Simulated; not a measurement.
# Structure of PF₅

PF₅, hexagonal, space group P6₃/mmc (No. 194), with a = 5.537 Å and c = 6.107 Å. Cell and atoms were relaxed with r²SCAN.

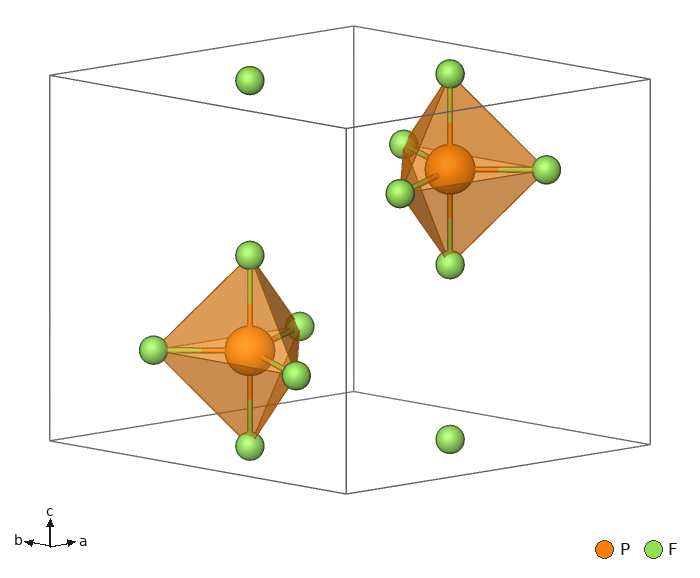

The P atoms sit inside the shaded polyhedra. Thin lines mark the conventional cell. Atoms beyond the cell are drawn where they complete the neighbours of those inside.

Each P has five F neighbours, 1.54–1.59 Å away, at the corners of a trigonal bipyramid. No two PF₅ trigonal bipyramids have an atom in common. Each F is bound to one P. The bonds drawn end within small groups of atoms, which aren't bound to one another.

With 2 formula units in a cell of 162.1 Å³ the density is 2.58 g/cm³. The structure is taken as given: this run doesn't tell whether it is the form that the compound takes at room conditions.

The run (cell relaxation, r2SCAN, PF5, 12 atoms, k-mesh 6×6×5, cutoff 500 eV) took 2.2 min on 1 thread of Arm Neoverse V1, shared host.
